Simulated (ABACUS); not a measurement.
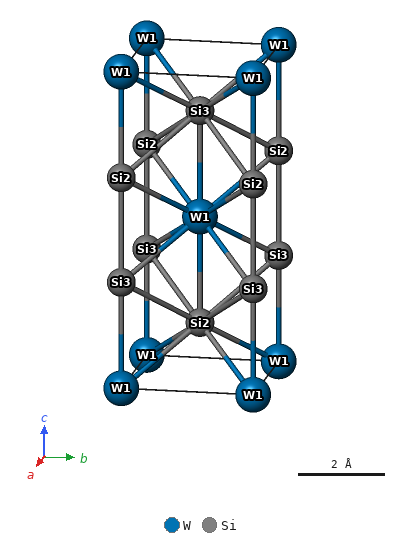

Fig. 1: The structure as given in the input (ball-and-stick view of the cell 2 times as large as that of the calculation, set on its symmetry axes, seen slightly off an axis; atoms are numbered from 1 in the order of the input). Near neighbours in the crystal (not all of them lie inside the picture): W has 10 Si at 2.56 to 2.57 Å; Si has 5 Si at 2.54 to 2.58 Å and 5 W at 2.56 to 2.57 Å.

Single-point calculation at one volume of an equation of state, with input and output: WSi$_{2}$ (part 1 of 2)

WSi$_{2}$ (I4/mmm, 3 atoms in the cell), computed with Kohn-Sham DFT of a periodic cell, PBE, PseudoDojo NC SR 0.4.1 PBE standard, no spin polarisation (ABACUS 3.10.1).

The structure derives from an entry of the Crystallography Open Database. It belongs to a series of runs on one base structure; here: volume scaled by 0.94.

## Input file
```
INPUT_PARAMETERS
suffix              Si2W
calculation         scf
basis_type          lcao
pseudo_dir          ./
orbital_dir         ./
symmetry            1
dft_functional      pbe
ecutwfc             100
pseudo_rcut         10
nspin               1
nbands              15
ks_solver           genelpa
smearing_method     fd
smearing_sigma      0.00367493
scf_thr             1e-07
scf_nmax            100
mixing_type         broyden
mixing_beta         0.7
cal_force           1
cal_stress          1
out_mul             1
```

## File STRU
```
ATOMIC_SPECIES
W 183.8400 W.upf
Si 28.0850 Si.upf

NUMERICAL_ORBITAL
W_confined-atom_7au_2s1p1d.orb
Si_confined-atom_7au_1s1p.orb

LATTICE_CONSTANT
1.8897261246

LATTICE_VECTORS
-1.5740969181 1.5740969181 3.8350306363
1.5740969181 -1.5740969181 3.8350306363
1.5740969181 1.5740969181 -3.8350306363

ATOMIC_POSITIONS
Direct

W
0.0
1
0.0000000000 0.0000000000 0.0000000000 1 1 1

Si
0.0
2
0.6653000000 0.6653000000 0.0000000000 1 1 1
0.3347000000 0.3347000000 0.0000000000 1 1 1
```

## File KPT
```
K_POINTS
0
Gamma
12 12 12 0 0 0
```

Hardware: 4 threads of Intel Xeon @ 2.60GHz (Ice Lake), 24 GiB of memory available, shared host.

Launch command:
```bash
OMP_NUM_THREADS=1 mpirun -np 4 abacus > log
```

## Output
```
ABACUS v3.10.1

               Atomic-orbital Based Ab-initio Computation at UStc

 ------------------------------------------------------------------------------------

 READING GENERAL INFORMATION
                           global_out_dir = OUT.Si2W/
                           global_in_card = INPUT
                               pseudo_dir = ./
                              orbital_dir = ./
                                    DSIZE = 4
                                    GSIZE = 1

 READING UNITCELL INFORMATION
                                    ntype = 2
                  lattice constant (Bohr) = 1.88973
              lattice constant (Angstrom) = 1

 READING ATOM TYPE 1
                               atom label = W
                      L=0, number of zeta = 2
                      L=1, number of zeta = 1
                      L=2, number of zeta = 1
             number of atom for this type = 1

 READING ATOM TYPE 2
                               atom label = Si
                      L=0, number of zeta = 1
                      L=1, number of zeta = 1
             number of atom for this type = 2

                        TOTAL ATOM NUMBER = 3
DIRECT COORDINATES
    atom                   x                   y                   z     mag                  vx                  vy                  vz
taud_W1            0.0000000000        0.0000000000        0.0000000000  0.0000        0.0000000000        0.0000000000        0.0000000000
taud_Si1            0.6653000000        0.6653000000        0.0000000000  0.0000        0.0000000000        0.0000000000        0.0000000000
taud_Si2            0.3347000000        0.3347000000        0.0000000000  0.0000        0.0000000000        0.0000000000        0.0000000000

                          Volume (Bohr^3) = 256.501
                             Volume (A^3) = 38.0094

 Lattice vectors: (Cartesian coordinate: in unit of a_0)
              -1.5741             +1.5741            +3.83503
              +1.5741             -1.5741            +3.83503
              +1.5741             +1.5741            -3.83503
 Reciprocal vectors: (Cartesian coordinate: in unit of 2 pi/a_0)
                   +0           +0.317642           +0.130377
            +0.317642                  +0           +0.130377
            +0.317642           +0.317642                  +0
 The esolver type has been set to : ksdft_lcao

                PAO radial cut off (Bohr) = 10

 Read in pseudopotential file is W.upf
                     pseudopotential type = NC
          exchange-correlation functional = PBE
                 nonlocal core correction = 1
                        valence electrons = 14
                                     lmax = 3
                           number of zeta = 4
                     number of projectors = 8
                           L of projector = 0
                           L of projector = 0
                           L of projector = 1
                           L of projector = 1
                           L of projector = 2
                           L of projector = 2
                           L of projector = 3
                           L of projector = 3
                PAO radial cut off (Bohr) = 10

 Read in pseudopotential file is Si.upf
                     pseudopotential type = NC
          exchange-correlation functional = PBE
                 nonlocal core correction = 1
                        valence electrons = 4
                                     lmax = 2
                           number of zeta = 2
                     number of projectors = 6
                           L of projector = 0
                           L of projector = 0
                           L of projector = 1
                           L of projector = 1
                           L of projector = 2
                           L of projector = 2
     initial pseudo atomic orbital number = 18

 SETUP THE ELECTRONS NUMBER
             electron number of element W = 14
       total electron number of element W = 14
            electron number of element Si = 4
      total electron number of element Si = 8
            AUTOSET number of electrons:  = 22
                           occupied bands = 11
                                   NLOCAL = 18
                                   NBANDS = 15
                                   NBANDS = 15
                                   NLOCAL = 18

%%%%%%%%%%%%%%%%%%%%%%%%%%%%%%%%%%%%%%%%%%%%%%%%%%%%%%%%%%%%%%%%%%%%%%%%%%%%%%%%%%%%%%%%%%%%%%%%%%%%%%%%%%
 Warning: the number of valence electrons in pseudopotential > 6 for W: [Xe] 4f14 5d4 6s2
 Pseudopotentials with additional electrons can yield (more) accurate outcomes, but may be less efficient.
 If you're confident that your chosen pseudopotential is appropriate, you can safely ignore this warning.
%%%%%%%%%%%%%%%%%%%%%%%%%%%%%%%%%%%%%%%%%%%%%%%%%%%%%%%%%%%%%%%%%%%%%%%%%%%%%%%%%%%%%%%%%%%%%%%%%%%%%%%%%%

 SETUP THE PLANE WAVE BASIS
 energy cutoff for charge/potential (unit:Ry) = 400
            fft grid for charge/potential = [ 54, 54, 54 ]
                        fft grid division = [ 2, 2, 2 ]
        big fft grid for charge/potential = [ 27, 27, 27 ]
                                     nbxx = 5103
                                     nrxx = 40824

 SETUP PLANE WAVES FOR CHARGE/POTENTIAL
                    number of plane waves = 34679
                         number of sticks = 1945

 PARALLEL PW FOR CHARGE/POTENTIAL
     PROC   COLUMNS(POT)             PW
        1            487           8670
        2            487           8670
        3            485           8670
        4            486           8669
 --------------- sum -------------------
        4           1945          34679
                            number of |g| = 1890
                                  max |g| = 36.1699
                                  min |g| = 0

----------- Double Check Mixing Parameters Begin ------------
mixing_type: broyden
mixing_beta: 0.7
mixing_gg0: 1
mixing_gg0_min: 0.1
mixing_ndim: 8
----------- Double Check Mixing Parameters End ------------

 LATTICE VECTORS: (CARTESIAN COORDINATE: IN UNIT OF A0)
              -1.5741             +1.5741            +3.83503
              +1.5741             -1.5741            +3.83503
              +1.5741             +1.5741            -3.83503
                       right hand lattice = 1
                                   NORM_A = 4.4343
                                   NORM_B = 4.4343
                                   NORM_C = 4.4343
                           ALPHA (DEGREE) = 138.415
                           BETA  (DEGREE) = 138.415
                           GAMMA (DEGREE) = 60.2675

 The lattice vectors have been changed (STRU_SIMPLE.cif)

(for optimal symmetric configuration:)
                             BRAVAIS TYPE = 6
                     BRAVAIS LATTICE NAME = 06. Tetrogonal I (body-centered)
                                    ibrav = 6
                                    IBRAV = 6
                                  BRAVAIS = BODY CENTERED TETROGONAL CELL
                       LATTICE CONSTANT A = 3.14819
                                C/A RATIO = 2.43634
Original cell was already a primitive cell.
                        ROTATION MATRICES = 16
              PURE POINT GROUP OPERATIONS = 16
                   SPACE GROUP OPERATIONS = 16
                              POINT GROUP = D_4h
               POINT GROUP IN SPACE GROUP = D_4h

 SETUP K-POINTS
                                    nspin = 1
                   Input type of k points = Monkhorst-Pack(Gamma)
                                   nkstot = 1728
                       right hand lattice = 1
(for reciprocal lattice: )
                             BRAVAIS TYPE = 6
                     BRAVAIS LATTICE NAME = 06. Tetrogonal I (body-centered)
                                    ibrav = 6
                       right hand lattice = 1
(for k-lattice: )
                             BRAVAIS TYPE = 6
                     BRAVAIS LATTICE NAME = 06. Tetrogonal I (body-centered)
                                    ibrav = 6
                       right hand lattice = 1
                        ROTATION MATRICES = 16
                               nkstot_ibz = 163
K-POINTS REDUCTION ACCORDING TO SYMMETRY
     IBZ    DIRECT_X    DIRECT_Y    DIRECT_Z  WEIGHT  ibz2bz
       1  0.00000000  0.00000000  0.00000000  0.0006       0
       2 -0.08333333  0.00000000  0.08333333  0.0046       1
       3 -0.16666667  0.00000000  0.16666667  0.0046       2
       4 -0.25000000  0.00000000  0.25000000  0.0046       3
       5 -0.33333333  0.00000000  0.33333333  0.0046       4
       6 -0.41666667  0.00000000  0.41666667  0.0046       5
       7  0.50000000  0.00000000  0.50000000  0.0023       6
       8  0.08333333  0.08333333 -0.16666667  0.0046      13
       9 -0.08333333 -0.16666667  0.25000000  0.0093      14
      10 -0.08333333 -0.25000000  0.33333333  0.0093      15
      11 -0.08333333 -0.33333333  0.41666667  0.0093      16
      12  0.41666667  0.08333333  0.50000000  0.0093      17
      13  0.50000000  0.08333333  0.41666667  0.0093      18
      14 -0.08333333  0.41666667 -0.33333333  0.0093      19
      15 -0.08333333  0.33333333 -0.25000000  0.0093      20
      16 -0.08333333  0.25000000 -0.16666667  0.0093      21
      17 -0.16666667  0.08333333  0.08333333  0.0093      22
      18 -0.08333333  0.08333333  0.00000000  0.0023      23
      19 -0.16666667 -0.16666667  0.33333333  0.0046      26
      20 -0.16666667 -0.25000000  0.41666667  0.0093      27
      21  0.33333333  0.16666667  0.50000000  0.0093      28
      22  0.41666667  0.16666667  0.41666667  0.0093      29
      23  0.50000000  0.16666667  0.33333333  0.0093      30
      24 -0.16666667  0.41666667 -0.25000000  0.0093      31
      25 -0.33333333  0.16666667  0.16666667  0.0093      32
      26 -0.16666667  0.25000000 -0.08333333  0.0093      33
      27 -0.16666667  0.16666667  0.00000000  0.0023      34
      28  0.25000000  0.25000000  0.50000000  0.0046      39
      29  0.33333333  0.25000000  0.41666667  0.0093      40
      30  0.41666667  0.25000000  0.33333333  0.0093      41
[... 133 further k points ...]

                               nkstot now = 163
[... K-POINTS DIRECT COORDINATES: 163 rows ...]

           k-point number in this process = 163
       minimum distributed K point number = 163
[... stars of the k points ...]

[... K-POINTS CARTESIAN COORDINATES: 163 rows ...]

[... K-POINTS DIRECT COORDINATES: 163 rows ...]

 SETUP PLANE WAVES FOR WAVE FUNCTIONS
     energy cutoff for wavefunc (unit:Ry) = 100
              fft grid for wave functions = [ 54, 54, 54 ]
                    number of plane waves = 6699
                         number of sticks = 649

 PARALLEL PW FOR WAVE FUNCTIONS
     PROC   COLUMNS(POT)             PW
        1            163           1676
        2            162           1674
        3            162           1675
        4            162           1674
 --------------- sum -------------------
        4            649           6699

 SET NONLOCAL PSEUDOPOTENTIAL PROJECTORS
 SET NONLOCAL PSEUDOPOTENTIAL PROJECTORS
 max number of nonlocal projetors among all species is 8

 -------------------------------------------
 SELF-CONSISTENT
 -------------------------------------------

 SETUP SEARCHING RADIUS FOR PROGRAM TO SEARCH ADJACENT ATOMS
                  longest orb rcut (Bohr) = 7
   longest nonlocal projector rcut (Bohr) = 2.06
                     search radius (Bohr) = 18.1
              searching radius is (Bohr)) = 18.1
         searching radius unit is (Bohr)) = 1.89
                         PeriodicBoundary = 1
                        Radius(unit:lat0) = 9.59
                                   glayer = [ 5, 5, 6 ]
                             glayer_minus = [ 4, 4, 5 ]

Find the coordinate range of the input atom(unit:lat0).
                                  min_tau = [ -20.5, -20.5, -49.9 ]
                                  max_tau = [ 20.5, 20.5, 55 ]
                                BoxNumber = [ 9, 9, 11 ]

 SETUP EXTENDED REAL SPACE GRID FOR GRID INTEGRATION
                          real space grid = [ 54, 54, 54 ]
                 big cell numbers in grid = [ 27, 27, 27 ]
             meshcell numbers in big cell = [ 2, 2, 2 ]
                        extended fft grid = [ 35, 35, 45 ]
                dimension of extened grid = [ 98, 98, 118 ]
                            UnitCellTotal = 125
              Atom number in sub-FFT-grid = 3
    Local orbitals number in sub-FFT-grid = 18
                                ParaV.nnr = 5451
                                 init_chg = atomic

 LCAO ALGORITHM --------------- ION=   1  ELEC=   1--------------------------------

 Density error is 0.0387415315577
----------------------------------------------------------
     Energy           Rydberg                 eV
----------------------------------------------------------
 E_KohnSham     -168.3517029904      -2290.5424286730
 E_Harris       -166.8694789572      -2270.3757361090
 E_Fermi        1.3636409532         18.5532869902
----------------------------------------------------------

 LCAO ALGORITHM --------------- ION=   1  ELEC=   2--------------------------------

 Density error is 0.02820012273
----------------------------------------------------------
     Energy           Rydberg                 eV
```

The PBE equation of state behind this (3 atoms in its input) needed 6 s of wall time on 4 MPI ranks of Intel Xeon at 2.6 GHz (Ice Lake). The machine was shared, so the time is rough.
